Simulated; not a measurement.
**The vacancy V_N in GaN (P6_3mc) at charge 0**

How does the lattice of GaN (P6_3mc) respond to V_N at charge 0, and which states lie at the filling edge? The model is a cell of 72 host atoms with 1 N taken out.

Calculated with an electronic-structure code; plane-wave PAW DFT, r2SCAN; relaxation and single points of a defect supercell.

**1. Set-up**

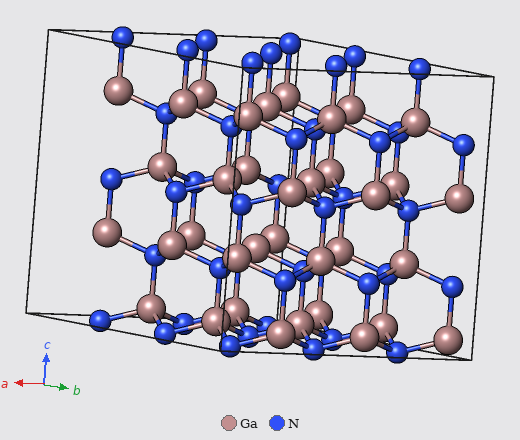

Start, viewed from a free direction; gallium pink, nitrogen blue. Some periodic images of atoms are drawn too.

The cell holds 71 atoms: 36 Ga and 35 N. Its edges and angles: a = 9.550 Å, b = 9.550 Å, c = 10.368 Å, α = 90.0°, β = 90.0°, γ = 120.0°. It derives from GaN (space group P6_3mc). Nearest the centre at fractional (0.556, 0.444, 0.438): Ga26 at 1.95 Å, Ga57 at 1.95 Å, Ga34 at 1.95 Å, Ga33 at 1.95 Å, N59 at 3.18 Å, N28 at 3.18 Å, N35 at 3.18 Å, N32 at 3.18 Å.

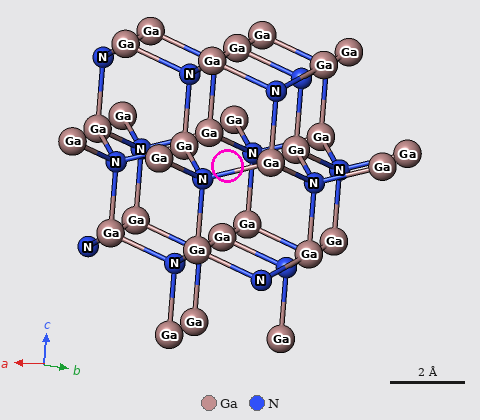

The atoms within 5 Å of the centre. A ring marks the centre wherever it is empty.

Structure file:

```xyz
71
Lattice="9.5498 0.0000 0.0000 -4.7749 8.2704 0.0000 0.0000 0.0000 10.3677" Properties=species:S:1:pos:R:3 pbc="T T T"
Ga    1.5916    0.9189    2.5873
Ga    0.0000    1.8379    5.1792
N     1.5916    0.9189    4.5405
N     0.0000    1.8379    1.9486
Ga    1.5916    0.9189    7.7711
Ga    0.0000    1.8379   10.3630
N     1.5916    0.9189    9.7243
N     0.0000    1.8379    7.1324
Ga    0.0000    3.6757    2.5873
Ga   -1.5916    4.5947    5.1792
N     0.0000    3.6757    4.5405
N    -1.5916    4.5947    1.9486
Ga    0.0000    3.6757    7.7711
Ga   -1.5916    4.5947   10.3630
N     0.0000    3.6757    9.7243
N    -1.5916    4.5947    7.1324
Ga   -1.5916    6.4325    2.5873
Ga   -3.1833    7.3515    5.1792
N    -1.5916    6.4325    4.5405
N    -3.1833    7.3515    1.9486
Ga   -1.5916    6.4325    7.7711
Ga   -3.1833    7.3515   10.3630
N    -1.5916    6.4325    9.7243
N    -3.1833    7.3515    7.1324
Ga    4.7749    0.9189    2.5873
Ga    3.1833    1.8379    5.1792
N     4.7749    0.9189    4.5405
N     3.1833    1.8379    1.9486
Ga    4.7749    0.9189    7.7711
Ga    3.1833    1.8379   10.3630
N     4.7749    0.9189    9.7243
N     3.1833    1.8379    7.1324
Ga    3.1833    3.6757    2.5873
Ga    1.5916    4.5947    5.1792
N     1.5916    4.5947    1.9486
Ga    3.1833    3.6757    7.7711
Ga    1.5916    4.5947   10.3630
N     3.1833    3.6757    9.7243
N     1.5916    4.5947    7.1324
Ga    1.5916    6.4325    2.5873
Ga    0.0000    7.3515    5.1792
N     1.5916    6.4325    4.5405
N     0.0000    7.3515    1.9486
Ga    1.5916    6.4325    7.7711
Ga    0.0000    7.3515   10.3630
N     1.5916    6.4325    9.7243
N     0.0000    7.3515    7.1324
Ga    7.9582    0.9189    2.5873
Ga    6.3665    1.8379    5.1792
N     7.9582    0.9189    4.5405
N     6.3665    1.8379    1.9486
Ga    7.9582    0.9189    7.7711
Ga    6.3665    1.8379   10.3630
N     7.9582    0.9189    9.7243
N     6.3665    1.8379    7.1324
Ga    6.3665    3.6757    2.5873
Ga    4.7749    4.5947    5.1792
N     6.3665    3.6757    4.5405
N     4.7749    4.5947    1.9486
Ga    6.3665    3.6757    7.7711
Ga    4.7749    4.5947   10.3630
N     6.3665    3.6757    9.7243
N     4.7749    4.5947    7.1324
Ga    4.7749    6.4325    2.5873
Ga    3.1833    7.3515    5.1792
N     4.7749    6.4325    4.5405
N     3.1833    7.3515    1.9486
Ga    4.7749    6.4325    7.7711
Ga    3.1833    7.3515   10.3630
N     4.7749    6.4325    9.7243
N     3.1833    7.3515    7.1324
```

The host's dielectric constants go in as inputs: (5.83, 5.83, 6.02) for the electrons alone, (10.10, 10.10, 11.19) with the ions, computed on the host (DFPT, PBEsol, on the r2SCAN cell), and a cell off the functional's own equilibrium shifts the ionic part.

The cell's shortest repeat is 9.5 Å.

The run is spin-polarised, with the moment locked to 1 μB.

**2. Relaxing the atoms, r2SCAN**

Random displacements of about 0.05 Å break the site symmetry at the start, so that the relaxation can reach a distorted minimum if there is one. Forces are taken at one point at (¼, ¼, ¼). The electron count is odd, so at least one spin is unpaired; this run locks the moment at 1 μB.

q0_M1.relax/input.yaml reads:

```yaml
crystal:
  lattice:
    - [9.54981763, 0.0, 0.0]
    - [-4.77490882, 8.27038467, 0.0]
    - [0.0, 0.0, 10.36766323]
  atoms:
    - { symbol: Ga, position: [0.22222222, 0.11111111, 0.24955312] }
    - { symbol: Ga, position: [0.11111111, 0.22222222, 0.49955312] }
    - { symbol: "N", position: [0.22222222, 0.11111111, 0.43794688] }
    - { symbol: "N", position: [0.11111111, 0.22222222, 0.18794688] }
    - { symbol: Ga, position: [0.22222222, 0.11111111, 0.74955312] }
    - { symbol: Ga, position: [0.11111111, 0.22222222, 0.99955312] }
    - { symbol: "N", position: [0.22222222, 0.11111111, 0.93794688] }
    - { symbol: "N", position: [0.11111111, 0.22222222, 0.68794688] }
    - { symbol: Ga, position: [0.22222222, 0.44444444, 0.24955312] }
    - { symbol: Ga, position: [0.11111111, 0.55555556, 0.49955312] }
    - { symbol: "N", position: [0.22222222, 0.44444444, 0.43794688] }
    - { symbol: "N", position: [0.11111111, 0.55555556, 0.18794688] }
    - { symbol: Ga, position: [0.22222222, 0.44444444, 0.74955312] }
    - { symbol: Ga, position: [0.11111111, 0.55555556, 0.99955312] }
    - { symbol: "N", position: [0.22222222, 0.44444444, 0.93794688] }
    - { symbol: "N", position: [0.11111111, 0.55555556, 0.68794688] }
    - { symbol: Ga, position: [0.22222222, 0.77777778, 0.24955312] }
    - { symbol: Ga, position: [0.11111111, 0.88888889, 0.49955312] }
    - { symbol: "N", position: [0.22222222, 0.77777778, 0.43794688] }
    - { symbol: "N", position: [0.11111111, 0.88888889, 0.18794688] }
    - { symbol: Ga, position: [0.22222222, 0.77777778, 0.74955312] }
    - { symbol: Ga, position: [0.11111111, 0.88888889, 0.99955312] }
    - { symbol: "N", position: [0.22222222, 0.77777778, 0.93794688] }
    - { symbol: "N", position: [0.11111111, 0.88888889, 0.68794688] }
    - { symbol: Ga, position: [0.55555556, 0.11111111, 0.24955312] }
    - { symbol: Ga, position: [0.44444444, 0.22222222, 0.49955312] }
    - { symbol: "N", position: [0.55555556, 0.11111111, 0.43794688] }
    - { symbol: "N", position: [0.44444444, 0.22222222, 0.18794688] }
    - { symbol: Ga, position: [0.55555556, 0.11111111, 0.74955312] }
    - { symbol: Ga, position: [0.44444444, 0.22222222, 0.99955312] }
    - { symbol: "N", position: [0.55555556, 0.11111111, 0.93794688] }
    - { symbol: "N", position: [0.44444444, 0.22222222, 0.68794688] }
    - { symbol: Ga, position: [0.55555556, 0.44444444, 0.24955312] }
    - { symbol: Ga, position: [0.44444444, 0.55555556, 0.49955312] }
    - { symbol: "N", position: [0.44444444, 0.55555556, 0.18794688] }
    - { symbol: Ga, position: [0.55555556, 0.44444444, 0.74955312] }
    - { symbol: Ga, position: [0.44444444, 0.55555556, 0.99955312] }
    - { symbol: "N", position: [0.55555556, 0.44444444, 0.93794688] }
    - { symbol: "N", position: [0.44444444, 0.55555556, 0.68794688] }
    - { symbol: Ga, position: [0.55555556, 0.77777778, 0.24955312] }
    - { symbol: Ga, position: [0.44444444, 0.88888889, 0.49955312] }
    - { symbol: "N", position: [0.55555556, 0.77777778, 0.43794688] }
    - { symbol: "N", position: [0.44444444, 0.88888889, 0.18794688] }
    - { symbol: Ga, position: [0.55555556, 0.77777778, 0.74955312] }
    - { symbol: Ga, position: [0.44444444, 0.88888889, 0.99955312] }
    - { symbol: "N", position: [0.55555556, 0.77777778, 0.93794688] }
    - { symbol: "N", position: [0.44444444, 0.88888889, 0.68794688] }
    - { symbol: Ga, position: [0.88888889, 0.11111111, 0.24955312] }
    - { symbol: Ga, position: [0.77777778, 0.22222222, 0.49955312] }
    - { symbol: "N", position: [0.88888889, 0.11111111, 0.43794688] }
    - { symbol: "N", position: [0.77777778, 0.22222222, 0.18794688] }
    - { symbol: Ga, position: [0.88888889, 0.11111111, 0.74955312] }
    - { symbol: Ga, position: [0.77777778, 0.22222222, 0.99955312] }
    - { symbol: "N", position: [0.88888889, 0.11111111, 0.93794688] }
    - { symbol: "N", position: [0.77777778, 0.22222222, 0.68794688] }
    - { symbol: Ga, position: [0.88888889, 0.44444444, 0.24955312] }
    - { symbol: Ga, position: [0.77777778, 0.55555556, 0.49955312] }
    - { symbol: "N", position: [0.88888889, 0.44444444, 0.43794688] }
    - { symbol: "N", position: [0.77777778, 0.55555556, 0.18794688] }
    - { symbol: Ga, position: [0.88888889, 0.44444444, 0.74955312] }
    - { symbol: Ga, position: [0.77777778, 0.55555556, 0.99955312] }
    - { symbol: "N", position: [0.88888889, 0.44444444, 0.93794688] }
    - { symbol: "N", position: [0.77777778, 0.55555556, 0.68794688] }
    - { symbol: Ga, position: [0.88888889, 0.77777778, 0.24955312] }
    - { symbol: Ga, position: [0.77777778, 0.88888889, 0.49955312] }
    - { symbol: "N", position: [0.88888889, 0.77777778, 0.43794688] }
    - { symbol: "N", position: [0.77777778, 0.88888889, 0.18794688] }
    - { symbol: Ga, position: [0.88888889, 0.77777778, 0.74955312] }
    - { symbol: Ga, position: [0.77777778, 0.88888889, 0.99955312] }
    - { symbol: "N", position: [0.88888889, 0.77777778, 0.93794688] }
    - { symbol: "N", position: [0.77777778, 0.88888889, 0.68794688] }
  host:
    repeats: [3, 3, 2]
    atoms:
      - { symbol: Ga, position: [0.66666667, 0.33333333, 0.49910624] }
      - { symbol: Ga, position: [0.33333333, 0.66666667, 0.99910624] }
      - { symbol: "N", position: [0.66666667, 0.33333333, 0.87589376] }
      - { symbol: "N", position: [0.33333333, 0.66666667, 0.37589376] }
basis:
  ecutwfc: 500
  xc_grid: 2
hamiltonian:
  xc: r2scan
  pseudopotentials: { kind: paw, paw: { folder: soft_1 } }
kpoints:
  mp_grid: { grid: [1, 1, 1], shift: [0.25, 0.25, 0.25] }
magnetization:
  spin_polarized: true
  initial_magnetization: 1
  spin_locking: { lock_magnetization: hard }
scf:
  occupations: { method: fixed }
  max_iter: 100
output:
  forces: true
  charged_corrections:
    epsilon: [5.83, 5.83, 6.02]
    static_epsilon: [10.1, 10.1, 11.19]
    defect_position: [0.555556, 0.444444, 0.437947]
relax:
  f_tol: 0.02
  max_steps: 80
  random_displacement: { amplitude: 0.05, seed: 2138 }
checkpoint:
  write: "../q0_M1.relax.run"
  compress: false
  write_wavefunctions: true
  write_every: 100000
```

Started as:

```console
dft run input.yaml --threads 8 --pin off --max-ram 15073MiB --backend cpu --events-out ev --progress --plain --runs-dir out
```

Numbers of over 12 decimals in the logs are rounded to 6 here.

The program printed:

```text
[... repeated set-up lines and file paths are left out, and long positions are rounded to six places ...]
Warning: This run holds its total moment fixed (magnetization.spin_locking.lock_magnetization: hard) and mixes its density by anderson or broyden (scf.mixing.algorithm, typed or taken by auto). [...]
Engine: dft, aarch64-unknown-linux-gnu
Pseudopotentials: kind: paw
Pseudopotential: Ga, paw, valence charge 13, recommended cutoff 500 eV (meta_gga), soft_1/Ga.paw
Pseudopotential: N, paw, valence charge 5, recommended cutoff 500 eV (meta_gga), soft_1/N.paw
Functional definition: r2SCAN
  parameter k0 = 0.174
  parameter k1 = 0.065
  parameter a1 = 4.9479
  exchange = r2scan_x(k0 = k0, k1 = k1, a1 = a1)
  correlation = r2scan_c
Crystal: 71 atoms, lattice volume = 818.845 Å³
Basis set: ecut = 500 eV, 20899 PW (Γ), exchange–correlation on 144×144×160 points (8 copies of the dense FFT grid, shifted against one another)
Bands: 393, of which v1, the nominal top of the filled ones, is band 322 counted from 1 (321 counted from 0)
Symmetry: 1 space group operations
k-points: 1
Non-local potential: Ga, projectors of the file, l = 0: 2, l = 1: 2, l = 2: 3, l = 3: 1
Non-local potential: N, projectors of the file, l = 0: 2, l = 1: 2, l = 2: 1
PAW form: soft (Blöchl's): semilocal exchange-correlation on the pseudo side does not see the compensation charge
PAW frozen core: Ga, regenerated for the run's functional (the file was generated under x = pbe(κ = 0.804, μ = 0.219515), c = pbe(β = 0.066725))
PAW frozen core: N, regenerated for the run's functional (the file was generated under x = pbe(κ = 0.804, μ = 0.219515), c = pbe(β = 0.066725))
PAW one-centre angular grid: Ga, 590 points (default); XC on 160 Gauss nodes
PAW one-centre angular grid: N, 302 points (default); XC on 160 Gauss nodes
Initial density: superposition of atomic densities (chi_scale 0.1, normalization cell, long waves kept (reshape's long-wave potential 0.25 eV rms))
Starting moments: Σ|m| = 1 μB on 71 of 71 sites
Initial wavefunctions: pseudopotential atomic-orbital guess
Functional: x = r2scan, c = r2scan; τ floored in thin density (d = 2e-4 eV/Å³)
SCF iter   1: F=—  HF=-149976.490216 eV  |F-HF|=—  |Δ(HF+E_count)|=         —  Δρ=5.76e-2 (↑5.57e-2 ↓5.76e-2)  dr2=8.49e1  dr2_τ=2.47e0  dr2_m=5.36e-2  M=1.000 μB ∫|m|=1.049 μB  β_m=1.20  ethr=3.10e-3  ⟨swp⟩=4.0  Hψ=2058  notcnv=0  defer=130
preconditioner: auto → Resta (q_TF=auto, 2.621 Å⁻¹)  ε∞=4.4  [insulator: Δε(μ)=0.331 eV  Ē_g=17.819 eV  n_scr=236 (ndim 8)  ℏωp=32.9 eV  f_vac=0.000  ε∞_Penn≈4.4]
spin=Collinear: Resta preconditioning applied to the charge; magnetization (m = ρ↑ − ρ↓) channel mixes plain (no charge-response kernel on spin).
SCF iter   2: F=—  HF=-149962.921505 eV  |F-HF|=—  |Δ(HF+E_count)|=    1.36e1  Δρ=3.62e-2 (↑3.62e-2 ↓3.59e-2)  dr2=3.05e1  dr2_τ=1.24e-1  dr2_m=3.60e-3  M=1.000 μB ∫|m|=1.215 μB  β_m=1.20  ethr=3.10e-3  ⟨swp⟩=2.0  Hψ=1488  notcnv=0  defer=136  κ⁻¹=1.0e0(r=1)
SCF iter   3: F=—  HF=-149960.590613 eV  |F-HF|=—  |Δ(HF+E_count)|=    2.33e0  Δρ=1.69e-2 (↑1.65e-2 ↓1.69e-2)  dr2=5.17e0  dr2_τ=2.88e-2  dr2_m=2.02e-3  M=1.000 μB ∫|m|=1.284 μB  β_m=1.20  ethr=3.10e-3  ⟨swp⟩=2.0  Hψ=1176  notcnv=0  defer=134  κ⁻¹=7.8e-2(r=2)
SCF iter   4: F=—  HF=-149960.545529 eV  |F-HF|=—  |Δ(HF+E_count)|=   4.51e-2  Δρ=9.10e-3 (↑9.10e-3 ↓8.96e-3)  dr2=1.56e0  dr2_τ=1.42e-2  dr2_m=4.99e-4  M=1.000 μB ∫|m|=1.250 μB  β_m=1.20  ethr=8.04e-4  ⟨swp⟩=2.0  Hψ=766  notcnv=0  defer=138  κ⁻¹=1.1e-2(r=3)
SCF iter   5: F=—  HF=-149960.457303 eV  |F-HF|=—  |Δ(HF+E_count)|=   8.82e-2  Δρ=2.32e-3 (↑2.32e-3 ↓2.04e-3)  dr2=8.68e-2  dr2_τ=5.33e-4  dr2_m=5.24e-4  M=1.000 μB ∫|m|=1.206 μB  β_m=1.20  ethr=2.42e-4  ⟨swp⟩=2.5  Hψ=992  notcnv=0  defer=139  κ⁻¹=2.5e-4(r=4)
[...]
relax step   6: F+E_penalty+E_count = -149962.40106598 eV  Δ(F+E_penalty+E_count) = -1.838e-2 eV  max|allowed force component| = 7.212e-2 eV/Å  Δτ_max = 0.0401 Å  (9 SCF iters, dr2 threshold 2.01e-6 eV, accepted)
relax step   8: F+E_penalty+E_count = -149962.40437382 eV  Δ(F+E_penalty+E_count) = -4.724e-4 eV  max|allowed force component| = 8.475e-3 eV/Å  Δτ_max = 0.0058 Å  (8 SCF iters, accepted)
NSCF: frozen V_eff on 1 k-points
[...]
SCF 9 converged in 2 iterations: F = -149962.404374 eV  dr2 = 1.71e-8
NSCF: frozen V_eff on 1 k-points
[...]
SCF converged after 2 iterations
Stability not checked: this state was not tested for a lower state beside it, because the mixer in use, unlike msr1, does not test its closes by its own steps (another_mixer; see scf.mixing.algorithm and scf.lower_state_search)
Magnetization: 1.0000 μB (322.0000 up, 321.0000 down)
Absolute magnetization: 1.1811 μB (∫|ρ↑−ρ↓|, with the PAW one-centre terms)
Spin contamination: 0.0081 ħ² per cell (⟨S²⟩ above its minimum at these occupations)
Per-site moments (μB) at R_I (Å): [(-0.000727565, 0.801339), (-0.000124693, 0.801587), (0.023780, 0.798233), [... 68 left out ...]
Free energy (F): -149962.404374 eV
Harris-Foulkes:  -149962.404374 eV  (|F-HF|=3.75e-8)
Internal energy: -149962.404374 eV  (E = F + TS)
E sigma→0 (E₀):  -149962.404374 eV
Fermi energy:    11.380796 (↑ 11.380796, ↓ 9.158624) eV
--- Per-component energies (eV) ---
  E_band       = -617.095461
  E_kinetic    = 8520.475888
  E_local      = -51057.239346  (includes V_loc(G=0)·N_el)
  E_nonlocal   = -1949.249481
  E_hartree    = 32396.967002
  E_xc         = -4110.277494
  E_vxc        = -4955.517156  (∫ρ·V_xc dr)
  E_paw        = -76952.359114  (= ΣΔE_a)
  E_vpaw       = -16239.637716  (= ΣTr[D̂ρ^β])
  E_aug_tail   = 0.000840  (compensation charges beyond the density's cutoff)
  E_vtau       = 270.137874  (kinetic-family band-sum trace: ∫τ·v_τ [+ j·A + Jᵃ·Aᵃ] dr)
  E_ewald      = -56786.177549
  E_core_change = -24.545120  (= ΣΔE_core)
  E_smearing   = -0.000000  (= −TS)
  E_closure    = -0.000000  (closes the sum)
  Σ components = -149962.404374   (vs F -149962.404374, Δ=0.00e0)
--- Forces (eV/Å), atoms counted from 1 ---
  atom   1  Ga     0.00307043    -0.00130042     0.00042896
  atom   2  Ga     0.00329927    -0.00419116     0.00158686
  [... 23 atoms left out ...]
  atom  26  Ga    -0.00350462     0.00691152    -0.00471324
  [... 1 atom left out ...]
  atom  28  N     -0.00018156     0.00141823    -0.00058017
  [... 3 atoms left out ...]
  atom  32  N     -0.00020009    -0.00222482     0.00552168
  atom  33  Ga     0.00619621     0.00044928     0.00425447
  atom  34  Ga    -0.00842257    -0.00180301     0.00765392
  atom  35  N     -0.00114049    -0.00073739     0.00221082
  [... 3 atoms left out ...]
  atom  39  N      0.00133106     0.00001103    -0.00503656
  [... 17 atoms left out ...]
  atom  57  Ga    -0.00022172     0.00119704    -0.00610259
  [... 1 atom left out ...]
  atom  59  N     -0.00106716    -0.00024273    -0.00325922
  [... 3 atoms left out ...]
  atom  63  N     -0.00045428     0.00008725    -0.00069743
  [... 8 atoms left out ...]
  max |Σ_I F_I| component: 4.45e-3 eV/Å
--- Band table (eV) ---
  k-point 0 ↑: bands = ["-7.1960", "-6.9928", "-6.9728", "-6.9103", [... 385 left out ...] "18.4106", "18.4617", "18.6997", "18.7519"]
  k-point 0 ↓: bands = ["-7.1834", "-6.9850", "-6.9579", "-6.8953", [... 385 left out ...] "18.4434", "18.4886", "18.7245", "18.7775"]
--- Relaxed structure (8 steps of the walk, 8 accepted, 0 SCFs on fresh bases) ---
  F+E_penalty+E_count = -149962.40437382 eV   max|allowed force component| = 8.475e-3 eV/Å
  atoms:
    - { symbol: Ga, position: [0.218128, 0.106463, 0.249110] }
    - { symbol: Ga, position: [0.112557, 0.224066, 0.499671] }
    [... 23 atoms left out ...]
    - { symbol: Ga, position: [0.445210, 0.228689, 0.487670] }
    [... 1 atom left out ...]
    - { symbol: N, position: [0.438969, 0.212428, 0.184362] }
    [... 3 atoms left out ...]
    - { symbol: N, position: [0.446081, 0.225952, 0.680865] }
    - { symbol: Ga, position: [0.545492, 0.429821, 0.256656] }
    - { symbol: Ga, position: [0.459144, 0.559970, 0.501505] }
    - { symbol: N, position: [0.444581, 0.551505, 0.191499] }
    [... 3 atoms left out ...]
    - { symbol: N, position: [0.445215, 0.555877, 0.689961] }
    [... 17 atoms left out ...]
    - { symbol: Ga, position: [0.769570, 0.563059, 0.503907] }
    [... 1 atom left out ...]
    - { symbol: N, position: [0.770171, 0.550497, 0.193384] }
    [... 3 atoms left out ...]
    - { symbol: N, position: [0.779339, 0.556839, 0.692288] }
    [... 8 atoms left out ...]
```

Wall time 4.7 min (8 threads of Arm Neoverse V2, shared host); peak memory 4.8 GiB; 36 min of CPU time.

Relaxation path:

| step | energy less that of the first step (eV) | largest force component (eV/Å) |
| --- | --- | --- |
| 1 | 0.0000 | 1.6904 |
| 2 | -1.2972 | 0.8294 |
| 3 | -1.6683 | 0.8126 |
| 4 | -1.7807 | 0.4916 |
| 5 | -1.8585 | 0.1485 |
| 6 | -1.8769 | 0.0721 |
| 7 | -1.8798 | 0.0355 |
| 8 | -1.8802 | 0.0085 |

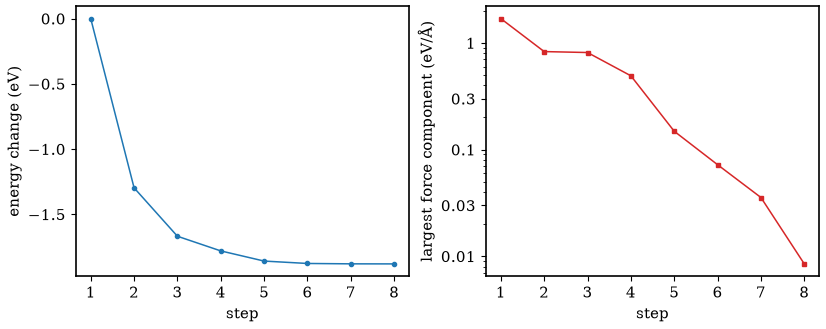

Energy and largest force along the relaxation.

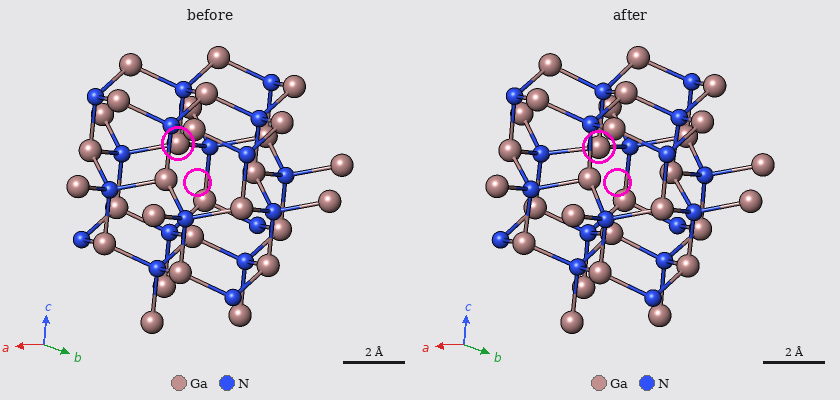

Before and after: the atoms that start within 5 Å of the centre. Ga26, which moves most, is ringed if it is among them. A ring with no atom in it marks the empty centre.

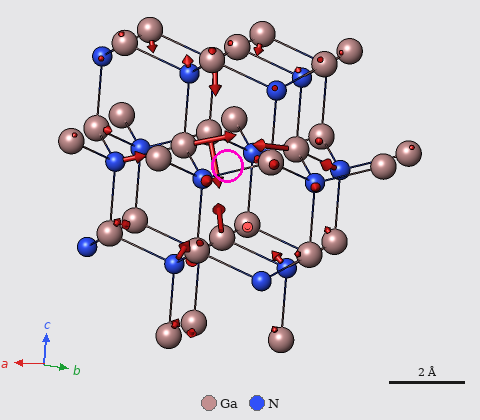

Displacements in the relaxation from the typed sites near the centre, exaggerated, the mean shift taken out; the longest in the cell stands for 0.14 Å. A ring marks the centre wherever it is empty.

The atoms that moved most (Å, from the sites as typed, ahead of the random displacement, the mean shift of all atoms taken out):

| atom | dx | dy | dz | length |
| --- | --- | --- | --- | --- |
| Ga26 | -0.019 | 0.057 | -0.129 | 0.143 |
| Ga33 | -0.022 | -0.118 | 0.067 | 0.137 |
| Ga57 | -0.110 | 0.065 | 0.039 | 0.134 |
| Ga34 | 0.124 | 0.040 | 0.014 | 0.131 |
| N28 | -0.001 | -0.078 | -0.043 | 0.089 |
| N32 | 0.002 | 0.034 | -0.080 | 0.087 |
| N59 | -0.044 | -0.039 | 0.050 | 0.077 |
| N58 | -0.061 | 0.035 | 0.022 | 0.074 |

The largest force component ends at 0.0085 eV/Å, within the tolerance of 0.02 eV/Å. The energy fell by 1.88 eV, counted from the randomly displaced start.

Neighbours of the ideal centre at the end:

| atom | distance (Å) |
| --- | --- |
| Ga26 | 1.858 |
| Ga34 | 1.875 |
| Ga33 | 1.884 |
| Ga57 | 1.901 |
| N59 | 3.095 |
| N32 | 3.100 |
| N58 | 3.118 |
| N35 | 3.127 |
| N11 | 3.130 |
| N27 | 3.181 |

[end of part 1 of 2]

[Logs are printed without paths, hosts, clocks, repeated set-up lines and the standing remarks that a program may print on its own settings, such as how far it seeks lower states.]

[Hosts, paths, dates, database ids (printed as entryN), source tags and the programs' standing remarks are cut or masked in the printed files.]

[A defect's name tells the site on which it was built; relaxed atoms can leave that site.]

[For some hosts the program warned that the k-mesh of the response run may be too coarse for force constants and the static dielectric constant; such warnings are not shown here.]
